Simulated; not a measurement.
System: a (111) slab cut from CoO (Fm-3m), of composition Co₅O₄ (not the bulk's), ended by Co planes, 9 atoms in the cell.

```
Co O
1.0
     2.94645    0.00000    0.00000
    -1.47323    2.55170    0.00000
     0.00000    0.00000   24.62307
Co O
5 4
Direct
  0.66667 0.33333 0.30459
  0.33333 0.66667 0.40230
  0.00000 0.00000 0.50000
  0.66667 0.33333 0.59770
  0.33333 0.66667 0.69541
  0.00000 0.00000 0.35344
  0.66667 0.33333 0.45115
  0.33333 0.66667 0.54885
  0.00000 0.00000 0.64656
```

DFT PBEsol, scalar-relativistic, plane waves, PAW, spin-polarised, 18×18×1 k mesh, Gaussian smearing of 0.1 eV.

What does the potential across the slab give for the work function?

The work function is 5.02 eV, the same on both faces. The two vacuum levels agree, so the slab has no net dipole along its normal. The outermost atoms are 9.6 Å apart, which leaves 15.0 Å of vacuum in a cell 24.6 Å high.

The run may have settled in a state above the lowest, so this need not be the ground state. The atoms aren't at rest in this cell (largest force 0.7 eV/Å), so the relaxed material can differ.

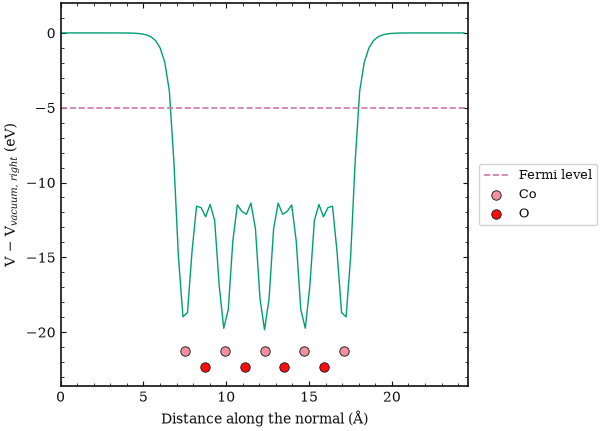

Plane-averaged electrostatic potential energy of an electron across the slab; circles at the bottom mark the heights of the atoms.

The PBEsol single point behind this (9 atoms in its input) took 1.8 min on one thread of Intel Xeon 6975P-C (Granite Rapids), with a peak memory of 0.99 GiB. Launch command: `dft run input.yaml --threads 1 --pin off --max-ram 2560MiB --backend cpu --events-out ev --progress --plain --runs-dir out`. The host was shared with other jobs. The program was a development build.
